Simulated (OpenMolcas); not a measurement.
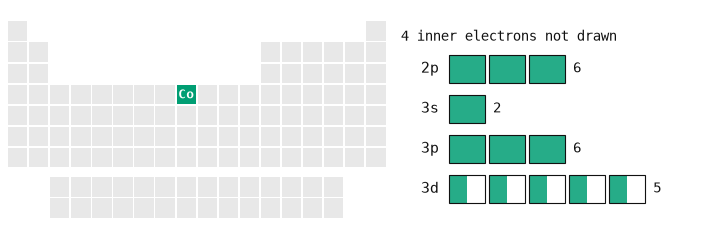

Left, the place of cobalt in the periodic table; right, the outer shells of the leading configuration of the lowest level: a box for each of the 2l + 1 orbitals, shaded by the share of the shell that is filled, with the electron count at the right.

**Run report: Co⁴⁺, multiconfigurational calculation (part 1 of 2)**

Co⁴⁺, among 4 point charges of −1.5 e at 2 Å, square (D4h), whose field is part of the energies. Computed at this level: state-averaged CASSCF, active space 5 electrons in the shell 3d, basis ANO-RCC-VDZP, DKH2 scalar Hamiltonian, spin-orbit coupling by RASSI with atomic mean-field integrals (OpenMolcas).

### Input
```
&GATEWAY
Coord
1

Co 0.0 0.0 0.0
Basis=ANO-RCC-VDZP
Group=XYZ
NoMove
AngMom=0.0 0.0 0.0
AMFI
XField
2 Angstrom 0
2.000000 0.000000 0.000000 -1.500000
0.000000 2.000000 0.000000 -1.500000
&SEWARD
&RASSCF
FileOrb=start.orb
Symmetry=1
Spin=6
nActEl=5 0 0
Inactive=3 6
Ras2=5 0
CIRoot=1 1 1
SDav=1
CIMx=300
Iter=120 100
PrWF=0.3
OrbListing=Nothing
MaxOrb=0
>>> COPY $Project.JobIph JOB001
&RASSCF
FileOrb=start.orb
Symmetry=1
Spin=4
nActEl=5 0 0
Inactive=3 6
Ras2=5 0
CIRoot=24 24 1
SDav=24
CIMx=300
Iter=120 100
PrWF=0.3
OrbListing=Nothing
MaxOrb=0
>>> COPY $Project.JobIph JOB002
&RASSCF
FileOrb=start.orb
Symmetry=1
Spin=2
nActEl=5 0 0
Inactive=3 6
Ras2=5 0
CIRoot=75 75 1
SDav=75
CIMx=300
Iter=120 100
PrWF=0.3
OrbListing=Nothing
MaxOrb=0
>>> COPY $Project.JobIph JOB003
&RASSI
NrOfJobIphs=3 1 24 75
1
1 2 3 4 5 6 7 8 9 10 11 12 13 14 15 16 17 18 19 20 21 22 23 24
1 2 3 4 5 6 7 8 9 10 11 12 13 14 15 16 17 18 19 20 21 22 23 24 25 26 27
28 29 30 31 32 33 34 35 36 37 38 39 40 41 42 43 44 45 46 47 48 49 50 51
52 53 54 55 56 57 58 59 60 61 62 63 64 65 66 67 68 69 70 71 72 73 74 75
IphNames
JOB001
JOB002
JOB003
EJob
SpinOrbit
DIPRint=1.0
SOCoupling=1000.0
Subsets=2
Property=9
'ANGMOM' 1 'ANGMOM' 2 'ANGMOM' 3 'MLTPL  1' 1 'MLTPL  1' 2 'MLTPL  1' 3
'AMFI' 1 'AMFI' 2 'AMFI' 3
SOProperty=3
'ANGMOM' 1 'ANGMOM' 2 'ANGMOM' 3
```

The file start.orb holds starting orbitals from an earlier step. A driver script formed the levels outside the program, from RASSI's spin-orbit matrix and the active-space energies, averaged over the components of each term or state.

Launched with:
```bash
OMP_NUM_THREADS=1 MOLCAS_MEM=1689 MOLCAS_PROJECT=a pymolcas a.inp > a.log  # once for each step of the input, in one work folder
```

### The program's output (extracts)
```
--- SEWARD ---
Basis set label: CO.ANO-RCC...5S4P2D1F.

      Electronic valence basis set:
      ------------------
      Associated Effective Charge  27.000000 au
      Associated Actual Charge     27.000000 au
      Nuclear Model: Point charge

      Shell  nPrim  nBasis  Cartesian Spherical Contaminant
         s      21       5        X
         p      15       4        X
         d      10       2                 X
         f       6       1                 X
                  Relativistic Douglas-Kroll-Hess integrals:
                    - DKH order of Hamiltonian: 2
                    - DKH order of Properties : 0
                  Atomic mean-field integrals
--- RASSCF ---
Wave function specifications:
      -----------------------------

      Number of closed shell electrons          18
      Number of electrons in active shells       5
      Max number of holes in RAS1 space          0
      Max nr of electrons in RAS3 space          0
      Number of inactive orbitals                9
      Number of active orbitals                  5
      Number of secondary orbitals              20
      Spin quantum number                      2.5
      State symmetry                             1
Orbital specifications:
      -----------------------

      Symmetry species                           1   2
                                                ag  au
      Frozen orbitals                            0   0
      Inactive orbitals                          3   6
      Active orbitals                            5   0
      RAS1 orbitals                              0   0
      RAS2 orbitals                              5   0
      RAS3 orbitals                              0   0
      Secondary orbitals                         7  13
      Deleted orbitals                           0   0
      Number of basis functions                 15  19
      Number of CSFs                             1
      Number of root(s) required                 1
      Iter CI   SX   CI       RASSCF       Energy    max ROT     max BLB   max BLB  Level Ln srch  Step   QN
          iter iter root      energy       change     param      element    value   shift minimum  type update
 Nr of preliminary CI iterations:   1
      Total energies have been shifted. Add                -1000.00 au
        1   1    7    1  -393.61629092    0.00E+00   2.28E-01*   5  11 2 -7.30E-01*  0.00   0.00    SX    NO
        2   1    6    1  -394.35687412   -7.41E-01* -2.82E-02    6  12 2  3.27E-01*  0.00   0.00    SX    NO
        3   1    6    1  -394.38201514   -2.51E-02* -2.49E-02    5  11 2 -5.58E-02*  0.00   0.00    SX    NO
        4   1    6    1  -394.38529640   -3.28E-03* -1.16E-02    6  12 2  4.01E-02*  0.00   0.00    SX    NO
        5   1    6    1  -394.38609543   -7.99E-04*  4.04E-03    5  11 2 -1.95E-02*  0.00   0.66    QN   YES
        6   1    4    1  -394.38640407   -3.09E-04* -1.25E-04    6  13 1  3.17E-04*  0.00   1.02    QN   YES
        7   1    4    1  -394.38640427   -1.99E-07*  2.04E-05    6  12 2  2.25E-05   0.00   1.00    QN   YES
        8   1    3    1  -394.38640427   -4.72E-10   5.90E-06    6  10 1 -9.28E-06   0.00   0.77    QN   YES
      Convergence after  8 iterations
        9   1    3    1  -394.38640427   -6.64E-11   5.90E-06    6   9 1  1.79E-07   0.00   0.77    QN   YES
      Natural orbitals and occupation numbers for root  1
      sym 1:   1.000000   1.000000   1.000000   1.000000   1.000000
::    RASSCF root number  1 Total energy:  -1394.38640427
--- RASSCF ---
Wave function specifications:
      -----------------------------

      Number of closed shell electrons          18
      Number of electrons in active shells       5
      Max number of holes in RAS1 space          0
      Max nr of electrons in RAS3 space          0
      Number of inactive orbitals                9
      Number of active orbitals                  5
      Number of secondary orbitals              20
      Spin quantum number                      1.5
      State symmetry                             1
Orbital specifications:
      -----------------------

      Symmetry species                           1   2
                                                ag  au
      Frozen orbitals                            0   0
      Inactive orbitals                          3   6
      Active orbitals                            5   0
      RAS1 orbitals                              0   0
      RAS2 orbitals                              5   0
      RAS3 orbitals                              0   0
      Secondary orbitals                         7  13
      Deleted orbitals                           0   0
      Number of basis functions                 15  19
      Number of CSFs                            24
      Number of root(s) required                24
      Iter CI   SX   CI       RASSCF       Energy    max ROT     max BLB   max BLB  Level Ln srch  Step   QN
          iter iter root      energy       change     param      element    value   shift minimum  type update
 Nr of preliminary CI iterations:   1
      Total energies have been shifted. Add                -1000.00 au
        1   1    5    0  -394.14142102    0.00E+00   1.39E-02    4  11 1 -2.54E-02*  0.00   0.00    SX    NO
        2   1    6    0  -394.14253472   -1.11E-03* -4.93E-03    5  11 2 -2.03E-02*  0.00   0.00    SX    NO
        3   1    5    0  -394.14270351   -1.69E-04* -2.81E-03    5  11 2  8.51E-03*  0.00   0.00    SX    NO
        4   1    5    0  -394.14274722   -4.37E-05* -1.44E-03    5  11 2 -4.65E-03*  0.00   0.00    SX    NO
        5   1    5    0  -394.14275913   -1.19E-05* -4.94E-04    6  10 2  2.40E-03*  0.00   0.66    QN   YES
        6   1    3    0  -394.14276356   -4.42E-06*  1.14E-06    6  10 2  3.24E-06   0.00   1.00    QN   YES
        7   1    2    0  -394.14276356   -1.14E-11  -3.59E-07    6  10 1 -4.43E-07   0.00   0.94    QN   YES
      Convergence after  7 iterations
        8   1    2    0  -394.14276356    6.82E-13  -3.59E-07    6  10 1  1.01E-07   0.00   0.94    QN   YES
      Natural orbitals and occupation numbers for root  1
      sym 1:   0.931434   1.068402   1.000199   1.307720   0.692244
      Natural orbitals and occupation numbers for root  2
      sym 1:   0.931434   1.307720   0.692244   1.068402   1.000199
      Natural orbitals and occupation numbers for root  3
      sym 1:   1.000000   1.000000   1.246885   1.000000   0.753115
::    RASSCF root number  1 Total energy:  -1394.19843800
::    RASSCF root number  2 Total energy:  -1394.19843800
::    RASSCF root number  3 Total energy:  -1394.19815808
::    RASSCF root number  4 Total energy:  -1394.19690351
::    RASSCF root number  5 Total energy:  -1394.19582885
::    RASSCF root number  6 Total energy:  -1394.19582885
::    RASSCF root number  7 Total energy:  -1394.19502547
::    RASSCF root number  8 Total energy:  -1394.19393378
::    RASSCF root number  9 Total energy:  -1394.19258279
::    RASSCF root number 10 Total energy:  -1394.17389368
::    RASSCF root number 11 Total energy:  -1394.17389368
::    RASSCF root number 12 Total energy:  -1394.16166097
::    RASSCF root number 13 Total energy:  -1394.15508874
::    RASSCF root number 14 Total energy:  -1394.15341813
::    RASSCF root number 15 Total energy:  -1394.14564266
::    RASSCF root number 16 Total energy:  -1394.14028776
::    RASSCF root number 17 Total energy:  -1394.14028776
::    RASSCF root number 18 Total energy:  -1394.06497045
::    RASSCF root number 19 Total energy:  -1394.06181910
::    RASSCF root number 20 Total energy:  -1394.06181910
::    RASSCF root number 21 Total energy:  -1394.05840622
::    RASSCF root number 22 Total energy:  -1394.05815471
::    RASSCF root number 23 Total energy:  -1394.05815471
::    RASSCF root number 24 Total energy:  -1394.05369032
--- RASSCF ---
Wave function specifications:
      -----------------------------

      Number of closed shell electrons          18
      Number of electrons in active shells       5
      Max number of holes in RAS1 space          0
      Max nr of electrons in RAS3 space          0
      Number of inactive orbitals                9
      Number of active orbitals                  5
      Number of secondary orbitals              20
      Spin quantum number                      0.5
      State symmetry                             1
Orbital specifications:
      -----------------------

      Symmetry species                           1   2
                                                ag  au
      Frozen orbitals                            0   0
      Inactive orbitals                          3   6
      Active orbitals                            5   0
      RAS1 orbitals                              0   0
      RAS2 orbitals                              5   0
      RAS3 orbitals                              0   0
      Secondary orbitals                         7  13
      Deleted orbitals                           0   0
      Number of basis functions                 15  19
      Number of CSFs                            75
      Number of root(s) required                75
      Iter CI   SX   CI       RASSCF       Energy    max ROT     max BLB   max BLB  Level Ln srch  Step   QN
          iter iter root      energy       change     param      element    value   shift minimum  type update
 Nr of preliminary CI iterations:   1
      Total energies have been shifted. Add                -1000.00 au
        1   1    5    0  -393.99739078    0.00E+00   8.02E-03    5  12 1 -1.48E-02*  0.00   0.00    SX    NO
        2   1    5    0  -393.99780042   -4.10E-04*  2.80E-03    6  10 2 -1.24E-02*  0.00   0.00    SX    NO
        3   1    5    0  -393.99786160   -6.12E-05*  1.61E-03    6  10 2  5.12E-03*  0.00   0.00    SX    NO
        4   1    5    0  -393.99787741   -1.58E-05* -8.19E-04    6  10 2 -2.81E-03*  0.00   0.00    SX    NO
        5   1    5    0  -393.99788169   -4.28E-06* -2.81E-04    6  10 2  1.44E-03*  0.00   0.66    QN   YES
        6   1    2    0  -393.99788327   -1.58E-06*  3.77E-07    5  12 1 -9.58E-07   0.00   1.00    QN   YES
        7   1    2    0  -393.99788327   -4.32E-12  -1.16E-07    6   9 1 -1.25E-07   0.00   1.00    QN   YES
      Convergence after  7 iterations
        8   1    2    0  -393.99788327    2.27E-13  -1.16E-07    6  10 1  3.26E-08   0.00   1.00    QN   YES
      Natural orbitals and occupation numbers for root  1
      sym 1:   1.044483   1.196358   0.691274   1.196358   0.871527
      Natural orbitals and occupation numbers for root  2
      sym 1:   1.016900   1.047883   0.723597   1.259205   0.952414
      Natural orbitals and occupation numbers for root  3
      sym 1:   1.047883   1.259205   0.723597   1.016900   0.952414
::    RASSCF root number  1 Total energy:  -1394.11588065
::    RASSCF root number  2 Total energy:  -1394.11560559
::    RASSCF root number  3 Total energy:  -1394.11560559
::    RASSCF root number  4 Total energy:  -1394.11513782
::    RASSCF root number  5 Total energy:  -1394.11457259
::    RASSCF root number  6 Total energy:  -1394.11456069
::    RASSCF root number  7 Total energy:  -1394.11456069
::    RASSCF root number  8 Total energy:  -1394.11455483
::    RASSCF root number  9 Total energy:  -1394.11382309
::    RASSCF root number 10 Total energy:  -1394.11306298
::    RASSCF root number 11 Total energy:  -1394.11306298
::    RASSCF root number 12 Total energy:  -1394.11254923
::    RASSCF root number 13 Total energy:  -1394.11253784
::    RASSCF root number 14 Total energy:  -1394.08448934
::    RASSCF root number 15 Total energy:  -1394.08012267
::    RASSCF root number 16 Total energy:  -1394.08012267
::    RASSCF root number 17 Total energy:  -1394.07926224
::    RASSCF root number 18 Total energy:  -1394.07775846
::    RASSCF root number 19 Total energy:  -1394.07432433
::    RASSCF root number 20 Total energy:  -1394.07401523
::    RASSCF root number 21 Total energy:  -1394.07401523
::    RASSCF root number 22 Total energy:  -1394.07104196
::    RASSCF root number 23 Total energy:  -1394.07104196
::    RASSCF root number 24 Total energy:  -1394.06680906
::    RASSCF root number 25 Total energy:  -1394.06311933
::    RASSCF root number 26 Total energy:  -1394.06292123
::    RASSCF root number 27 Total energy:  -1394.06268513
::    RASSCF root number 28 Total energy:  -1394.06234587
::    RASSCF root number 29 Total energy:  -1394.06234587
::    RASSCF root number 30 Total energy:  -1394.06190515
```

(Continued in part 2.) Outcome of the run: converged.

The OpenMolcas run behind this took 36 s on one thread of Arm Neoverse N1. The host was shared, so the time is rough.
